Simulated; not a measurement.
# BaTiO3 (P4mm): magnetic orders compared

Which of a few magnetic orders of BaTiO3 (P4mm) is lowest at one geometry?

The COD entry's cell or inner coordinates are ideal or old and differ from later refinements, so a difference from it is no clean test against experiment.

Computed with an electronic-structure code (DFT r²SCAN, scalar-relativistic, plane waves, PAW, unless a step's input says otherwise).

### Step 1. Starting point

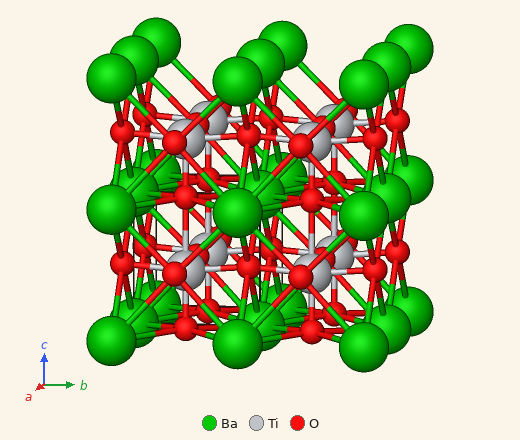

The starting structure, seen slightly off an axis (barium green, titanium light grey, oxygen red). 2×2×2 cells are drawn. Atoms on the faces are drawn again on the opposite ones.

Coordinates:

```cif
data_structure
_symmetry_space_group_name_H-M 'P4mm'
_symmetry_Int_Tables_number 99
_cell_length_a 3.9718
_cell_length_b 3.9718
_cell_length_c 4.1117
_cell_angle_alpha 90.000
_cell_angle_beta 90.000
_cell_angle_gamma 90.000
_cell_volume 64.86
loop_
_atom_site_label
_atom_site_type_symbol
_atom_site_symmetry_multiplicity
_atom_site_Wyckoff_symbol
_atom_site_fract_x
_atom_site_fract_y
_atom_site_fract_z
_atom_site_occupancy
Ba1 Ba 1 a 0.00000 0.00000 0.99566 1
Ti1 Ti 1 b 0.50000 0.50000 0.47760 1
O1 O 1 b 0.50000 0.50000 0.03447 1
O2 O 2 c 0.50000 0.00000 0.51763 1
```

An earlier run at r²SCAN left this cell at 12.972 Å³/atom and 0.06 GPa (6×6×6 mesh).

### Step 2. Antiferromagnetic, propagation vector (1/2, 1/2, 1/2)

input.yaml

```yaml
crystal:
  lattice:
    - [-3.9717832213, 0.0, 4.1116803065]
    - [3.9717832213, 0.0, 4.1116803065]
    - [0.0, 3.9717832213, -4.1116803065]
  atoms:
    - { symbol: Ba, position: [-0.0021701837, -0.0021701837, 0.0] }
    - { symbol: Ti, position: [0.2388007847, 0.7388007847, 0.5], spin: 1.0 }
    - { symbol: O, position: [0.0172362203, 0.5172362203, 0.5] }
    - { symbol: O, position: [0.0088165894, 0.5088165894, 0.0] }
    - { symbol: O, position: [0.5088165894, 0.5088165894, 0.5] }
    - { symbol: Ba, position: [0.4978298163, 0.4978298163, 0.0] }
    - { symbol: Ti, position: [0.7388007847, 1.2388007847, 0.5], spin: -1.0 }
    - { symbol: O, position: [0.5172362203, 1.0172362203, 0.5] }
    - { symbol: O, position: [0.5088165894, 1.0088165894, 0.0] }
    - { symbol: O, position: [1.0088165894, 1.0088165894, 0.5] }
basis:
  ecutwfc: 500
  ecutrho_ratio: 4
kpoints:
  mp_grid: { grid: [6, 6, 6] }
hamiltonian:
  xc: r2scan
scf:
  occupations: { method: gaussian, width: 0.05 }
  lower_state_search: "off"
output:
  forces: true
  stress: true
  eigenvalues: true
  populations: true
magnetization:
  spin_polarized: true
```

The run is started by

```bash
$ dft run input.yaml --threads 4 --pin off --max-ram 10240MiB --backend cpu --events-out ev --progress --plain --runs-dir out
```

Output (excerpt; [...] marks lines left out):

```text
Warning: RAYON_NUM_THREADS=4 ignored (pool sized by the plan → 4); use --threads N
[...]
Pseudopotentials: kind: paw
Pseudopotential: Ba, paw, valence charge 10, recommended cutoff 500 eV (meta_gga), Ba.paw
Pseudopotential: Ti, paw, valence charge 12, recommended cutoff 500 eV (meta_gga), Ti.paw
Pseudopotential: O, paw, valence charge 6, recommended cutoff 500 eV (meta_gga), O.paw
Functional definition: r2SCAN
[...]
Crystal: 10 atoms, lattice volume = 129.724 Å³
Basis set: ecut = 500 eV, 3303 PW (Γ), exchange–correlation on 180×180×180 points (64 copies of the dense FFT grid, shifted against one another)
Bands: 51, of which v1, the nominal top of the filled ones, is band 40 counted from 1 (39 counted from 0)
Symmetry: 8 space group operations
Space group: I4mm (ITA 107), of the structure as read, at distance tolerance 5.1e-5 Å
Magnetic group: BNS 107.232 (UNI 892), of the structure as read, at distance tolerance 5.1e-5 Å
k-points: 30 of 216 (time reversal used)
[...]
Starting moments: Σ|m| = 2 μB on 2 of 10 sites
Starting magnetic order: antiferromagnet; a translation exchanges its spin sublattices: spin-degenerate at every k-point
[...]
the translation (0.5, 0.5, 0) carries every atom to within crystal.symmetry.tolerance of an atom of its element with the starting moment reversed, but both spin channels are solved: the dense FFT box has an odd point count along it
[...]
WARN: the starting moments were not kept: the SCF closed with an absolute magnetisation of 5.4e-6 μB, where they sum to 2 μB in size (2 sites). That is at most 0.1 of that sum. Measured as dr2_m measures the in/out step, that magnetisation stands 2.6e-12 eV from none, at or under the [...]
this state was not tested for a lower state beside it, because the mixer in use, unlike msr1, does not test its closes by its own steps (another_mixer; see scf.mixing.algorithm and scf.lower_state_search)
SCF converged after 17 iterations
Magnetization: 0.0000 μB (40.0000 up, 40.0000 down)
Absolute magnetization: 0.0000 μB (∫|ρ↑−ρ↓|, with the PAW one-centre terms)
Spin contamination: 0.0000 ħ² per cell (⟨S²⟩ above its minimum at these occupations)
[...]
Free energy (F): -20367.654860 eV
[...]
E sigma→0 (E₀):  -20367.654860 eV
Fermi energy:    11.110840 eV
[...]
--- Forces (eV/Å), atoms counted from 1 ---
  atom   1  Ba    -0.00000000    -0.00000000     0.00012922
  atom   2  Ti    -0.00000000     0.00000000    -0.00324214
  atom   3  O     -0.00000000     0.00000000     0.00285881
  atom   4  O      0.00000000    -0.00000001     0.00011910
  atom   5  O     -0.00000001     0.00000000     0.00011910
  atom   6  Ba    -0.00000000     0.00000000     0.00012922
  atom   7  Ti    -0.00000000     0.00000000    -0.00324217
  atom   8  O     -0.00000000     0.00000000     0.00285878
[...]
--- Stress (GPa, compression-positive) ---
        0.066996       0.000000      -0.000000
        0.000000       0.066996       0.000000
       -0.000000       0.000000       0.035299
  P = ⅓ Tr σ = 0.0564 GPa (0.564 kbar)
--- Band table (eV; the first three rows and the last of 60) ---
[...]
--- Löwdin populations: 10 sites ---
  site symbol       q [e]    m [muB]
     0     Ba      8.2175    -0.0000
     1     Ti     10.7067     0.0000
     2      O      6.8874    -0.0000
     3      O      6.9244     0.0000
     4      O      6.9244     0.0000
     5     Ba      8.2175    -0.0000
     6     Ti     10.7067    -0.0000
     7      O      6.8874     0.0000
     8      O      6.9244     0.0000
     9      O      6.9244     0.0000
  spilling = 0.008492 (of n_electrons = 80.000000)
```

Run time: 31 s. Hardware: 4 threads of Intel Xeon Platinum 8488C (Sapphire Rapids), shared host; peak memory 1.1 GiB.

This gives: volume 12.972 Å³/atom, pressure 0.06 GPa, gap on the mesh 2.23 eV, no moment left.

In this order, neighbours among magnetic atoms: 0 of 6 parallel, 12 of 12 parallel (shell by shell, nearest first).

### Step 3. Antiferromagnetic, propagation vector (1/2, 1/2, 0)

input.yaml

```yaml
crystal:
  lattice:
    - [3.9717832213, 3.9717832213, 0.0]
    - [-3.9717832213, 3.9717832213, 0.0]
    - [0.0, 0.0, 4.1116803065]
  atoms:
    - { symbol: Ba, position: [0.0, 0.0, -0.0043403675] }
    - { symbol: Ti, position: [0.5, 0.0, 0.4776015694], spin: 1.0 }
    - { symbol: O, position: [0.5, 0.0, 0.0344724406] }
    - { symbol: O, position: [0.25, -0.25, 0.5176331788] }
    - { symbol: O, position: [0.25, 0.25, 0.5176331788] }
    - { symbol: Ba, position: [0.5, 0.5, -0.0043403675] }
    - { symbol: Ti, position: [1.0, 0.5, 0.4776015694], spin: -1.0 }
    - { symbol: O, position: [1.0, 0.5, 0.0344724406] }
    - { symbol: O, position: [0.75, 0.25, 0.5176331788] }
    - { symbol: O, position: [0.75, 0.75, 0.5176331788] }
basis:
  ecutwfc: 500
  ecutrho_ratio: 4
kpoints:
  mp_grid: { grid: [4, 4, 6] }
hamiltonian:
  xc: r2scan
scf:
  occupations: { method: gaussian, width: 0.05 }
  lower_state_search: "off"
output:
  forces: true
  stress: true
  eigenvalues: true
  populations: true
magnetization:
  spin_polarized: true
```

The run is started by

```bash
$ dft run input.yaml --threads 4 --pin off --max-ram 10240MiB --backend cpu --events-out ev --progress --plain --runs-dir out
```

Output (excerpt; [...] marks lines left out):

```text
Warning: RAYON_NUM_THREADS=4 ignored (pool sized by the plan → 4); use --threads N
[...]
[... 5 set-up lines as earlier in the session ...]
[...]
Crystal: 10 atoms, lattice volume = 129.724 Å³
Basis set: ecut = 500 eV, 3323 PW (Γ), exchange–correlation on 180×180×120 points (64 copies of the dense FFT grid, shifted against one another)
Bands: 51, of which v1, the nominal top of the filled ones, is band 40 counted from 1 (39 counted from 0)
[... 1 set-up line as earlier in the session ...]
Space group: P4mm (ITA 99), of the structure as read, at distance tolerance 5.1e-5 Å
Magnetic group: BNS 99.169 (UNI 829), of the structure as read, at distance tolerance 5.1e-5 Å
k-points: 24 of 96 (time reversal used)
[...]
Starting moments: Σ|m| = 2 μB on 2 of 10 sites
[...]
WARN: the starting moments were not kept: the SCF closed with an absolute magnetisation of 5.1e-6 μB, where they sum to 2 μB in size (2 sites). That is at most 0.1 of that sum. Measured as dr2_m measures the in/out step, that magnetisation stands 3.7e-12 eV from none, at or under the [...]
  atom   1  Ba     0.00000000    -0.00000000    -0.00007453
  atom   2  Ti     0.00000000    -0.00000000    -0.00401263
  atom   3  O     -0.00000000     0.00000000     0.00344322
  atom   4  O     -0.00000000     0.00000000     0.00022655
  atom   5  O      0.00000000     0.00000000     0.00022655
  atom   6  Ba    -0.00000000    -0.00000000    -0.00007453
  atom   7  Ti     0.00000000    -0.00000000    -0.00401265
  atom   8  O      0.00000000     0.00000000     0.00344327
[...]
--- Stress (GPa, compression-positive) ---
        0.070126       0.000000       0.000000
        0.000000       0.070126      -0.000000
       -0.000000       0.000000       0.034993
  P = ⅓ Tr σ = 0.0584 GPa (0.584 kbar)
--- Band table (eV; the first three rows and the last of 48) ---
[...]
--- Löwdin populations: 10 sites ---
  site symbol       q [e]    m [muB]
     0     Ba      8.2174    -0.0000
     1     Ti     10.7066    -0.0000
     2      O      6.8874    -0.0000
     3      O      6.9244     0.0000
     4      O      6.9244     0.0000
     5     Ba      8.2174    -0.0000
     6     Ti     10.7066     0.0000
     7      O      6.8874     0.0000
     8      O      6.9244     0.0000
     9      O      6.9244     0.0000
  spilling = 0.008492 (of n_electrons = 80.000000)
```

It took 28 s on 4 threads of Intel Xeon Platinum 8488C (Sapphire Rapids), shared host; peak memory 0.94 GiB.

Result: volume 12.972 Å³/atom, pressure 0.06 GPa, gap on the mesh 2.23 eV, no moment left.

In this order, neighbours among magnetic atoms: 2 of 6 parallel, 4 of 12 parallel (shell by shell, nearest first).

### Step 4. No spin polarisation

input.yaml

```yaml
crystal:
  lattice:
    - [3.9717832213, 0.0, 0.0]
    - [0.0, 3.9717832213, 0.0]
    - [0.0, 0.0, 4.1116803065]
  atoms:
    - { symbol: Ba, position: [0.0, 0.0, -0.0043403675] }
    - { symbol: Ti, position: [0.5, 0.5, 0.4776015694] }
    - { symbol: O, position: [0.5, 0.5, 0.0344724406] }
    - { symbol: O, position: [0.5, 0.0, 0.5176331788] }
    - { symbol: O, position: [0.0, 0.5, 0.5176331788] }
basis:
  ecutwfc: 500
  ecutrho_ratio: 4
kpoints:
  mp_grid: { grid: [6, 6, 6] }
hamiltonian:
  xc: r2scan
scf:
  occupations: { method: gaussian, width: 0.05 }
output:
  forces: true
  stress: true
  eigenvalues: true
```

The run is started by

```bash
$ dft run input.yaml --threads 4 --pin off --max-ram 10240MiB --backend cpu --events-out ev --progress --plain --runs-dir out
```

Output (excerpt; [...] marks lines left out):

```text
Warning: RAYON_NUM_THREADS=4 ignored (pool sized by the plan → 4); use --threads N
[...]
[... 5 set-up lines as earlier in the session ...]
[...]
Crystal: 5 atoms, lattice volume = 64.862 Å³
Basis set: ecut = 500 eV, 1655 PW (Γ), exchange–correlation on 120×120×120 points (64 copies of the dense FFT grid, shifted against one another)
Bands: 25, of which v1, the nominal top of the filled ones, is band 20 counted from 1 (19 counted from 0)
[... 1 set-up line as earlier in the session ...]
Space group: P4mm (ITA 99), of the structure as read, at distance tolerance 4.0e-5 Å
k-points: 40 of 216 (time reversal used)
[...]
SCF iter   1: F=—  HF=-10183.729574 eV  |F-HF|=—  |Δ(HF+E_count)|=         —  Δρ=2.10e-2  dr2=3.59e-1  dr2_τ=2.44e-1  ethr=1.77e-3  ⟨swp⟩=6.0  Hψ=5025  notcnv=0
[...]
SCF iter   9: F=-10183.827388 eV  HF=-10183.827388 eV  |F-HF|=1.18e-8  |Δ(HF+E_count)|=   3.03e-8  Δρ=4.46e-6  dr2=1.41e-8  dr2_τ=2.46e-10  ethr=2.50e-10  ⟨swp⟩=4.0  Hψ=3105  notcnv=0
[...]
SCF converged after 9 iterations
Free energy (F): -10183.827388 eV
[...]
E sigma→0 (E₀):  -10183.827388 eV
Fermi energy:    11.110752 eV
[...]
--- Forces (eV/Å), atoms counted from 1 ---
  atom   1  Ba     0.00000000     0.00000000     0.00019148
  atom   2  Ti    -0.00000000     0.00000000    -0.00389553
  atom   3  O     -0.00000000     0.00000000     0.00275922
  atom   4  O      0.00000000     0.00000000     0.00038361
  atom   5  O      0.00000000     0.00000000     0.00038361
[...]
--- Stress (GPa, compression-positive) ---
        0.065108       0.000000      -0.000000
        0.000000       0.065108       0.000000
       -0.000000       0.000000       0.038689
  P = ⅓ Tr σ = 0.0563 GPa (0.563 kbar)
--- Band table (eV; the first three rows and the last of 40) ---
[... band rows left out ...]
[...]
```

Run time: 2.8 s. Hardware: 4 threads of Intel Xeon Platinum 8488C (Sapphire Rapids), shared host; peak memory 0.53 GiB.

This gives: volume 12.972 Å³/atom, pressure 0.06 GPa, mesh gap 2.23 eV.

### Step 5. Comparison

Orders of one name are numbered as they were run above.

```tsv
order	above the lowest (meV/atom)	largest moment (μB)	pressure (GPa)	gap on the mesh (eV)	order kept
ferromagnetic	0.0	0.00	0.1	2.23	no
antiferromagnetic, propagation vector (1/2, 1/2, 1/2)	0.0	0.00	0.1	2.23	no
antiferromagnetic, propagation vector (1/2, 1/2, 0)	0.1	0.00	0.1	2.23	no
no spin polarisation	0.0	0.00	0.1	2.23	yes
```

The first row is the run of the earlier session that started with parallel moments (-2036.7655 eV/atom).

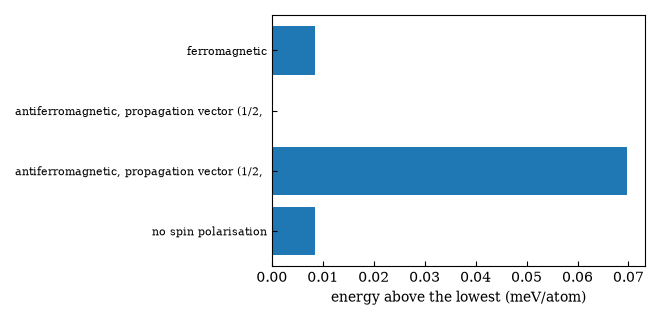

Energy of each order.

The work goes on in this order: no spin polarisation; the order asked for didn't survive.

(Part 1 of 2 ends here.)
